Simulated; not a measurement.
**SrIrO3 (Pm-3m): relaxation of the ions from a Python script**

Where do the atoms of SrIrO3 (Pm-3m) settle in the given cell? The task is a relaxation of the ions, for SrIrO3 (Pm-3m).

Computed with the Python package of the program. Level of theory: DFT PBE, plane waves, PAW.

**1. The structure**

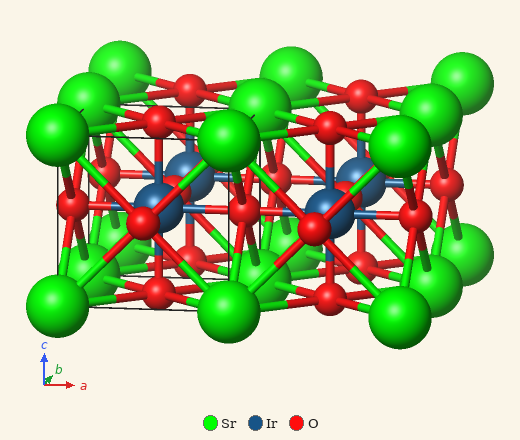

The starting structure, viewed slightly off an axis; strontium green, iridium blue, oxygen red. 2×2×1 cells are drawn. Atoms on cell faces are repeated.

No structure file is read: the coordinates are typed or built in the script.

**2. Script**

run_relax.py

```python
'''Ionic relaxation of SrIrO3.'''

from collections import Counter
import warnings

import dft as az
import matplotlib.pyplot as plt
import numpy as np
from pymatgen.core import Lattice, Structure
from pymatgen.io.ase import AseAtomsAdaptor

warnings.simplefilter('ignore', az.DeckWarning)

pmg_structure = Structure(
    Lattice([(3.998048, 0.0, 0.0), (0.0, 3.998048, 0.0), (0.0, 0.0, 3.998048)]),
    ['Sr', 'Ir', 'O', 'O', 'O'],
    [
        (0.0, 0.0, 0.0),
        (0.5, 0.5, 0.5),
        (0.5, 0.5, 0.0),
        (0.5, 0.0, 0.5),
        (0.0, 0.5, 0.5),
    ],
)
xtal = az.Crystal.from_ase(AseAtomsAdaptor.get_atoms(pmg_structure))

setup = (
    xtal.calculation()
    .functional(az.Functional.PBE)
    .basis(38 * az.Ry)
    .kpoints(4, center='gamma')
    .occupations(az.OccupationsMethod.METHFESSEL_PAXTON, width=0.1)
    .relax(force_tolerance=0.01, random_displacement=True, displacement_amplitude=0.15, displacement_seed=555)
    .band_table()
)
steps = []


def collect(event):
    if event['event'] == 'relax_step':
        steps.append(event['data'])


result = setup.session().plan().execute(on_event=collect)
r = result.report
for s in steps:
    flag = '' if s['accepted'] else '  (rejected)'
    print('step %2d  E = %.5f eV  Fmax = %.4f eV/A%s' % (s['step'], s['lagrangian_ev'], s['allowed_force_max_ev_ang'], flag))

first, last = steps[0], steps[-1]
symbols = [site.symbol for site in result.lattice.sites]
print(f'energy gained {first["lagrangian_ev"] - last["lagrangian_ev"]:.4f} eV in {len(steps) - 1} steps')

print('relaxed fractional positions')
for site in result.lattice.sites:
    print(f'  {site.symbol:2s}', ' '.join(f'{v % 1:8.5f}' for v in np.round(site.position_frac, 5)))

fig, (top, bottom) = plt.subplots(2, 1, sharex=True, figsize=(4.5, 4))
top.plot([s['lagrangian_ev'] - last['lagrangian_ev'] for s in steps], 'o-')
top.set_ylabel('E - E(final) (eV)')
bottom.semilogy([max(s['allowed_force_max_ev_ang'], 1e-6) for s in steps], 's-')
bottom.set(xlabel='step', ylabel='largest force (eV/A)')
fig.tight_layout()
fig.savefig('relax.png', dpi=100)

moved = np.linalg.norm(np.array(last['positions_ang']) - np.array(first['positions_ang']), axis=1)
print('displacement by atom (A):', ' '.join(f'{s}:{d:.3f}' for s, d in zip(symbols, moved)))

print('atom   start x y z (A)              end x y z (A)')
for symbol, a, b in zip(symbols, first['positions_ang'], last['positions_ang']):
    print(f'{symbol:3s}', ' '.join(f'{v:8.4f}' for v in a), '  ', ' '.join(f'{v:8.4f}' for v in b))

print(f'free energy      {r["free_energy_ev"]:.5f} eV')
print(f'per atom         {r["free_energy_ev"] / len(result.lattice.sites):.5f} eV')
print(f'SCF iterations   {r["n_iterations"]}  (converged: {r["converged"]})')

told = Counter((n['data']['severity'], n['data']['kind']) for n in result.notices if n['event'] == 'notice')
for (severity, kind), count in sorted(told.items()):
    print(f'{severity:8s} {kind} x{count}')

table = np.array(r['eigenvalues_ev']) - r['fermi_energy_ev']
filling = np.array(r['occupations'])
weights = np.tile(r['kweights'], len(table) // len(r['kweights']))
print('band   lowest  highest (eV from E_F)  electrons')
for band in range(table.shape[1]):
    if table[:, band].max() > -12:
        print(f'{band + 1:4d} {table[:, band].min():8.3f} {table[:, band].max():8.3f} {weights @ filling[:, band]:18.4f}')
print('electrons counted from the table:', round(float(weights @ filling.sum(axis=1)), 5))
```

**3. The run**

On the command line:

```sh
$ python run_relax.py
```

The log of the run:

```text
step  1  E = -17181.58328 eV  Fmax = 1.7822 eV/A
step  2  E = -17181.71470 eV  Fmax = 0.9917 eV/A
step  3  E = -17181.76551 eV  Fmax = 0.2972 eV/A
step  4  E = -17181.72228 eV  Fmax = 1.2742 eV/A  (rejected)
step  5  E = -17181.78378 eV  Fmax = 0.1255 eV/A
step  6  E = -17181.78228 eV  Fmax = 0.2810 eV/A  (rejected)
step  7  E = -17181.78881 eV  Fmax = 0.0681 eV/A
step  8  E = -17181.79846 eV  Fmax = 0.2654 eV/A
step  9  E = -17181.81183 eV  Fmax = 0.1680 eV/A
step 10  E = -17181.81556 eV  Fmax = 0.0130 eV/A
step 11  E = -17181.81556 eV  Fmax = 0.0125 eV/A
step 12  E = -17181.81571 eV  Fmax = 0.0016 eV/A
energy gained 0.2324 eV in 11 steps
relaxed fractional positions
  Sr  0.99540  0.98276  0.00911
  Ir  0.49536  0.48272  0.50885
  O   0.49518  0.48273  0.00883
  O   0.49551  0.98272  0.50884
  O   0.99536  0.48265  0.50844
displacement by atom (A): Sr:0.127 Ir:0.133 O:0.135 O:0.098 O:0.137
atom   start x y z (A)              end x y z (A)
Sr    0.0960  -0.1150   0.0072     -0.0184  -0.0689   0.0364
Ir    1.9986   1.9945   2.1490      1.9805   1.9299   2.0344
O     1.8861   2.0029   0.0987      1.9798   1.9300   0.0353
O     1.8966  -0.1094   2.0047      1.9811  -0.0691   2.0344
O     0.0271   1.8786   1.9138     -0.0185   1.9297   2.0328
free energy      -17181.81571 eV
per atom         -3436.36314 eV
SCF iterations   5  (converged: True)
audit    band_cg_iterations x12
audit    displaced_walk_ended_near_start_symmetry x1
audit    preconditioner_resolved x13
band   lowest  highest (eV from E_F)  electrons
  12   -8.567   -5.261             2.0000
  13   -8.318   -5.261             2.0000
  14   -8.306   -5.261             2.0000
  15   -6.810   -3.192             2.0000
  16   -6.594   -3.192             2.0000
  17   -6.594   -3.192             2.0000
  18   -3.793   -1.996             2.0000
  19   -3.540   -1.996             2.0000
  20   -3.082   -1.996             2.0000
  21   -3.041    0.592             1.7782
  22   -2.699    0.592             1.6151
  23   -2.699    0.592             1.2631
  24   -0.260    4.791             0.3123
  25   -0.260    5.771             0.0313
  26    3.380    5.880             0.0000
  27    3.630    6.252             0.0000
  28    3.630    7.428             0.0000
electrons counted from the table: 45.0
```

Run time: 53 s. Hardware: 1 thread of Intel Xeon 6975P-C (Granite Rapids), shared host; peak memory 0.55 GiB.

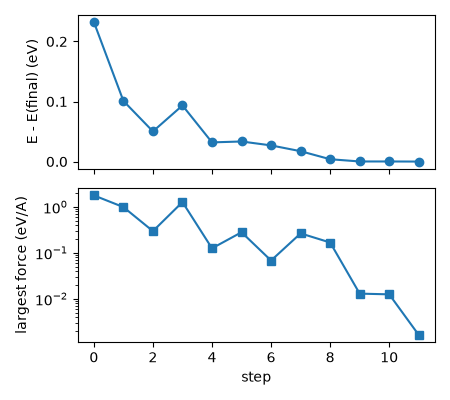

The script's own figure, relax.png.

Lines on the test bed's own set-up are left out of the output.

**4. Size and end state of the run**

From the engine's report, whether the script printed it or not:

```
             item         value
SCF cycles in all            73
  k-points solved            36
      plane waves          1743
            bands            28
valence electrons            45
 free energy (eV)  -17181.81571
 Fermi level (eV)        12.758
```

**5. How the relaxation went**

The steps of the relaxation:

```csv
step,energy from step 1 (eV/cell),largest force component (eV/Å)
1,0.0000,1.7822
2,-0.1314,0.9917
3,-0.1822,0.2972
4,-0.1390,1.2742
5,-0.2005,0.1255
6,-0.1990,0.2810
7,-0.2055,0.0681
8,-0.2152,0.2654
9,-0.2285,0.1680
10,-0.2323,0.0130
11,-0.2323,0.0125
12,-0.2324,0.0016
```

Step 1 is the start. Steps 4, 6 were tried and not accepted.

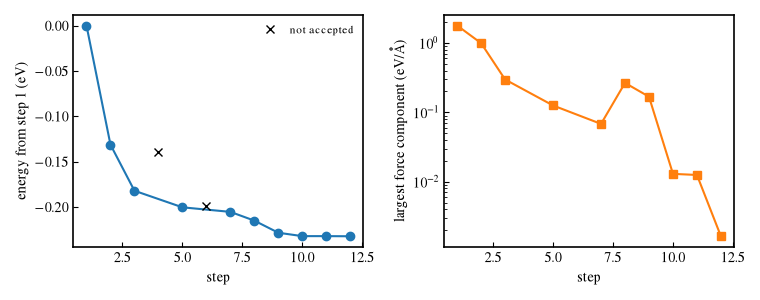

Energy and largest force along the relaxation.

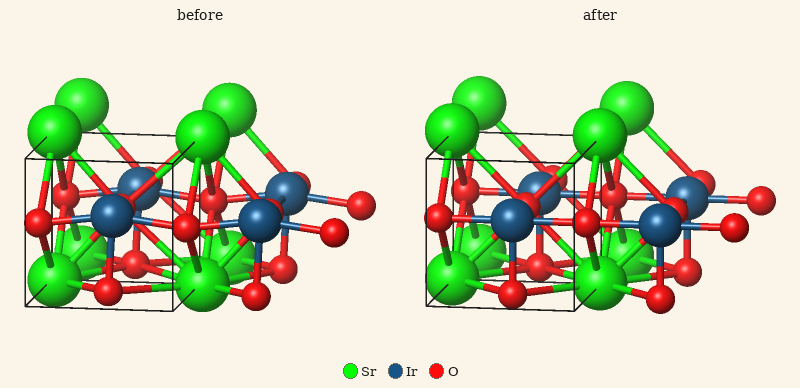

The structure before (left) and after (right) the relaxation, drawn at the same scale.

(Continued in part 2 of 2.)
